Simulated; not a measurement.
# AlN2 (doublet): correlated methods under varied settings

Aim: run AlN2 (doublet) at one geometry under a spread of methods and options, and see what each costs and gives.

Method: the settings change from run to run; program: unnamed code, Gaussian basis.

32 further runs of the same task are left out: 14 for a known fault of the program, 7 that didn't finish, 11 set aside as unsound or not needed. Runs told in other sessions of the task aren't counted.

## (1) The geometry

The geometry is a PBE0/def2-TZVP stationary point (not a proven minimum) of the parent state, kept for this charge and spin.

3 atoms, charge 0, spin multiplicity 2.

Atoms are counted from 1 here; the program's logs count them from 0.

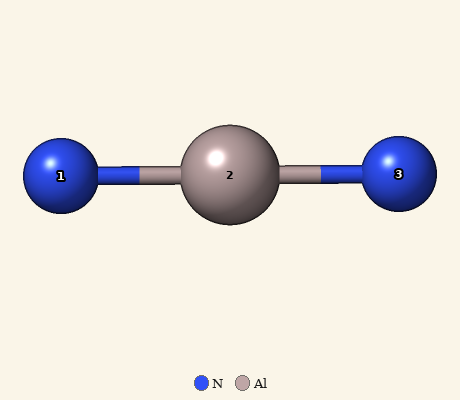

The structure; nitrogen blue, aluminium light grey; atoms are numbered from 1 in the order of the file.

Geometry (Å):

```tsv
atom	x (Å)	y (Å)	z (Å)
N1	0.00000	0.00000	1.79530
Al2	0.00000	0.00000	0.00000
N3	0.00000	0.00000	-1.79530
```

## (2) BCCD(T) on UHF/cc-pVDZ

Contents of in.yaml:

```yaml
crystal:
  periodic: [false, false, false]
  atoms:
    - {symbol: N, position_ang: [0.000000, 0.000000, 1.795300]}
    - {symbol: Al, position_ang: [0.000000, 0.000000, 0.000000]}
    - {symbol: N, position_ang: [0.000000, 0.000000, -1.795300]}
basis:
  gaussian: {orbitals: cc-pVDZ}
magnetization: {spin_polarized: true, initial_magnetization: 1}
correlation: {method: bccd_t, electrons: valence, diis_vectors: 1}
accuracy: high
output: {forces: true}
```

Launch:

```
$ dft run in.yaml --threads 1 --pin off --events-out ev --progress --plain --max-ram 2393MiB
```

Output (excerpt; [...] marks lines left out):

```text
Functional definition: HF
  name "HF"
  cite "Fock, Z. Phys. 61, 126 (1930) doi:10.1007/BF01340294"
  parent pbe
[...]
922 factors; integrals over basis functions are off by at most 5.0e-9 eV
[...]
mean field -9541.41659907 eV, -350.6405926115 hartree, gradient 2.9e-8 eV, S^2 2.320808; 37 other end points of the search recorded, 0 dependent functions left out
determinant -9541.41659907 eV, -350.6405926115 hartree, with singles and doubles -9549.86984284 eV, -350.9512435900 hartree
determinant -9541.39754393 eV, -350.6398923481 hartree, with singles and doubles -9549.90413585 eV, -350.9525038351 hartree
determinant -9541.18748326 eV, -350.6321727607 hartree, with singles and doubles -9549.88855307 eV, -350.9519311783 hartree
determinant -9541.14788974 eV, -350.6307177255 hartree, with singles and doubles -9549.94750443 eV, -350.9540976010 hartree
determinant -9540.53951046 eV, -350.6083601994 hartree, with singles and doubles -9549.17660098 eV, -350.9257674216 hartree
determinant -9540.52800868 eV, -350.6079375167 hartree, with singles and doubles -9549.19226935 eV, -350.9263432234 hartree
determinant -9540.51602182 eV, -350.6074970079 hartree, with singles and doubles -9549.29550789 eV, -350.9301371700 hartree
determinant -9540.43945389 eV, -350.6046831884 hartree, with singles and doubles -9549.37408527 eV, -350.9330248354 hartree
[...]
determinant -9536.62287897 eV, -350.4644266469 hartree, with singles and doubles -9547.97766990 eV, -350.8817075172 hartree
determinant -9541.41659907 eV, -350.6405926115 hartree, with singles and doubles -9549.96239957 eV, -350.9546449871 hartree
determinant -9541.39754393 eV, -350.6398923481 hartree, with singles and doubles -9549.96278578 eV, -350.9546591801 hartree
determinant -9541.18748326 eV, -350.6321727607 hartree, with singles and doubles -9549.95501931 eV, -350.9543737676 hartree
determinant -9541.14788974 eV, -350.6307177255 hartree, with singles and doubles -9549.97627889 eV, -350.9551550426 hartree
7 core orbitals not correlated: weight in the atoms' cores, before any rotation towards them, 1.000 or more for the frozen orbitals, at most 0.000 for the correlated occupied ones
reference -9541.14788974 eV, -350.6307177255 hartree; 7, 6 occupied and 32, 33 virtual orbitals, 922 factors
second order -7.66390888 eV of doubles, -0.00000000 eV of singles
cycle   1  -8.65923002 eV  change    1.7e-1 eV  update   5.3e-2
[...]
cycle 123  -8.74785032 eV  change   5.4e-10 eV  update  8.2e-10
perturbative correction -0.50943480 eV, -0.0187213838 hartree
[...]
WARN: the results are in doubt because the forces break the atoms' symmetry
Total energy: -9550.40517486 eV, -350.9709166790 hartree
Atom 0 at     0.000000     0.000000     1.795300 Å, force    -0.000363    -0.000000     2.213398 eV/Å
Atom 1 at     0.000000     0.000000     0.000000 Å, force     0.000727     0.000000    -2.156361 eV/Å
Atom 2 at     0.000000     0.000000    -1.795300 Å, force    -0.000363    -0.000000    -0.057038 eV/Å
Dipole moment:    -0.000252     0.000000     0.316811 e Å
In doubt: the forces break the atoms' symmetry
```

Run time: 45 s. Hardware: 1 thread of Intel Xeon 6975P-C, shared host; peak memory 0.32 GiB.

From the report: ⟨S²⟩ of the determinant 1.963 (pure doublet: 0.75); correlation -9.2573 eV; largest double amplitude 0.09. The determinant of BCCD(T) (⟨S²⟩ 1.96) is far from a pure spin state, so its energy mixes those of several spin states; that is harmless only where they are near-degenerate. Mind the lines of doubt at the end of the log.

## (3) CCSD on UHF/def2-SVP

Contents of in.yaml:

```yaml
crystal:
  periodic: [false, false, false]
  atoms:
    - {symbol: N, position_ang: [0.000000, 0.000000, 1.795300]}
    - {symbol: Al, position_ang: [0.000000, 0.000000, 0.000000]}
    - {symbol: N, position_ang: [0.000000, 0.000000, -1.795300]}
basis:
  gaussian: {orbitals: def2-SVP}
magnetization: {spin_polarized: true, initial_magnetization: 1}
hamiltonian: {pseudopotentials: {relativity: none}}
correlation: {method: ccsd, electrons: valence}
```

Same command.

Output (excerpt; [...] marks lines left out):

```text
Functional definition: HF
  name "HF"
  cite "Fock, Z. Phys. 61, 126 (1930) doi:10.1007/BF01340294"
  parent pbe
[...]
438 factors; integrals over basis functions are off by at most 6.5e-4 eV
[...]
mean field -9536.50358949 eV, -350.4600428393 hartree, gradient 2.4e-6 eV, S^2 2.363978; 35 other end points of the search recorded, 0 dependent functions left out
determinant -9536.50358949 eV, -350.4600428393 hartree, with singles and doubles -9544.79653725 eV, -350.7648030486 hartree
determinant -9536.45981905 eV, -350.4584343054 hartree, with singles and doubles -9544.85620180 eV, -350.7669956804 hartree
determinant -9536.27792963 eV, -350.4517499924 hartree, with singles and doubles -9544.85423729 eV, -350.7669234859 hartree
determinant -9536.24986852 eV, -350.4507187660 hartree, with singles and doubles -9544.90220388 eV, -350.7686862254 hartree
[...]
determinant -9536.27792963 eV, -350.4517499924 hartree, with singles and doubles -9544.92085797 eV, -350.7693717508 hartree
determinant -9536.24986852 eV, -350.4507187660 hartree, with singles and doubles -9544.94664331 eV, -350.7703193443 hartree
determinant -9536.21976458 eV, -350.4496124662 hartree, with singles and doubles -9544.93559192 eV, -350.7699132134 hartree
[...]
7 core orbitals not correlated: weight in the atoms' cores, before any rotation towards them, 1.000 or more for the frozen orbitals, at most 0.000 for the correlated occupied ones
reference -9536.21976458 eV, -350.4496124662 hartree; 7, 6 occupied and 32, 33 virtual orbitals, 438 factors
second order -7.63947603 eV of doubles, -0.00000000 eV of singles
cycle   1  -8.71582750 eV  change   -1.5e-7 eV  update   6.0e-6
WARN: the results are in doubt because among natural orbitals full CI differs from the method by -0.101 eV
Total energy: -9544.93559207 eV, -350.7699132189 hartree
In doubt: among natural orbitals full CI differs from the method by -0.101 eV
```

It took 15 s on 1 thread of Intel Xeon 6975P-C, shared host.

From the report: ⟨S²⟩ of the determinant 1.935 (pure doublet: 0.75); correlation -8.7158 eV; T1 0.061; largest double amplitude 0.09. The determinant of CCSD (⟨S²⟩ 1.94) is far from a pure spin state, so its energy mixes those of several spin states; that is harmless only where they are near-degenerate. The program marks this result as in doubt; its last lines say why.

## (4) NEVPT2(3,10)/cc-pVDZ

Contents of in.yaml:

```yaml
crystal:
  periodic: [false, false, false]
  atoms:
    - {symbol: N, position_ang: [0.000000, 0.000000, 1.795300]}
    - {symbol: Al, position_ang: [0.000000, 0.000000, 0.000000]}
    - {symbol: N, position_ang: [0.000000, 0.000000, -1.795300]}
basis:
  gaussian: {orbitals: cc-pVDZ}
magnetization: {spin_polarized: false, initial_magnetization: 1}
correlation: {method: sc_nevpt2, electrons: outside_noble_gas, active_space: {window: {electrons: 3, orbitals: 10}, states: [{multiplicity: 2, weights: [1, 1]}]}}
```

The command is unchanged.

Output (excerpt; [...] marks lines left out):

```text
Functional definition: HF
  name "HF"
  cite "Fock, Z. Phys. 61, 126 (1930) doi:10.1007/BF01340294"
  parent pbe
[...]
831 factors; integrals over basis functions are off by at most 1.5e-7 eV
[...]
mean field -9538.61924341 eV, -350.5377916869 hartree, gradient 2.3e-6 eV, S^2 0.750000; 18 other end points of the search recorded, 0 dependent functions left out
reference -9537.81279351 eV, -350.5081551997 hartree; 14, 13 occupied and 32, 33 virtual orbitals, 831 factors
state -9541.19663141 eV, -350.6325089488 hartree
state -9539.67036856 eV, -350.5764198237 hartree
state -9541.19663141 eV, -350.6325089488 hartree; corrected -9548.87276496 eV, -350.9146016537 hartree
state -9539.67036856 eV, -350.5764198237 hartree; corrected -9547.35548302 eV, -350.8588425709 hartree
Total energy: -9548.11412399 eV, -350.8867221123 hartree
```

It took 16 s on 1 thread of Intel Xeon 6975P-C, shared host.

From the report: 231 determinants; active occupations (of the averaged states) 1.13, 0.95, 0.91, 0.01, 0.00, 0.00, 0.00, 0.00, 0.00, 0.00.

## (5) The runs in one table

 † marks a result that the program doubts.

```tsv
level	correlated	functions	energy (eV)	time
BCCD(T) on UHF/cc-pVDZ †	valence	46	-9550.4052	45 s
CCSD on UHF/def2-SVP †	valence	46	-9544.9356	15 s
NEVPT2(3,10)/cc-pVDZ (mean of several states)	outside noble gas	46	-9548.1141	16 s
```

## (6) What came out

```
quantity                           value
    runs                               3
quickest    CCSD on UHF/def2-SVP †, 15 s
 slowest  BCCD(T) on UHF/cc-pVDZ †, 45 s
```

**Reading.** Total energies in different bases, with other cores or another treatment of relativity can't be set against each other. BCCD(T) on UHF/cc-pVDZ † took 3 times as long as CCSD on UHF/def2-SVP †; the jobs differ in more than the method.
